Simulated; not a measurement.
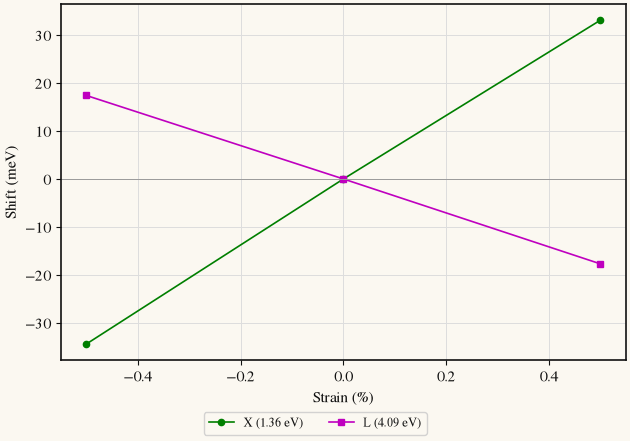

Shifts of the lowest conduction level at the points named, against the centre of the valence top at Γ (unstrained energies in the legend). The lowest empty level at Γ is degenerate or close to the next one, and isn't followed.

System: rocksalt BaTe, space group Fm-3m, 2 atoms in the primitive cell, in a cell relaxed beforehand; cubic a = 6.866 Å. Here all lengths are changed by ±0.5 %, and the atoms are carried along without relaxing. Computed with an electronic-structure code: LDA, built-in PAW set, no spin polarisation, no spin-orbit coupling, 6×6×6 k mesh, 420 eV cutoff, fixed occupations.

Q: How fast does each conduction level move?

A: For each 1 % of strain: +67 meV at X and −35 meV at L. Over dlnV = 3 % that gives deformation potentials of +2.2 eV at X and −1.2 eV at L, against the valence top.

Spin-orbit coupling is left out, which matters for Ba and Te. The PAW data sets were made with another functional. LDA, GGA and most meta-GGA functionals understate gaps.

Time and hardware: 3 timed runs behind this (inputs of 2 atoms) took 2.1 to 2.2 s of wall time each, on one thread of Arm Neoverse V2. Launch command: `dft run input.yaml --threads 1 --pin off --max-ram 3072MiB --backend cpu --events-out ev --progress --plain --runs-dir out`. The hosts were shared, and the program was a development build.
